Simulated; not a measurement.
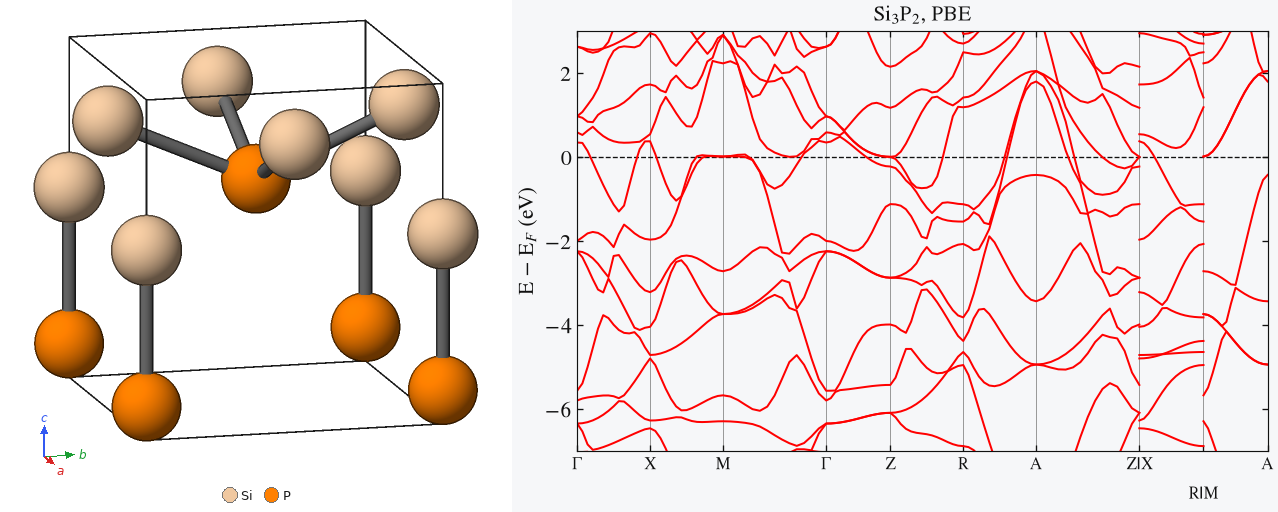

Band structure, beside the structure. Energies are counted from the Fermi level.

Structure: Si3P2, space group P4mm, 5 atoms in the cell.

DFT PBE, scalar-relativistic, plane waves, PAW, no spin polarisation, 8×8×8 k mesh, 420 eV cutoff, Gaussian smearing of 0.1 eV.

**Metal, semiconductor or insulator?**

A metal: bands cross the Fermi level along this path.

**Which levels at A lie nearest to the Fermi level?**

At A the nearest levels lie 0.43 eV below and 1.79 eV above the Fermi level.

The structure is an invented one, so it need not be a known or stable phase.

The PBE single point behind this needed 2.4 min of wall time on one thread of Intel Xeon Platinum 8488C (Sapphire Rapids). Shared host; development build.
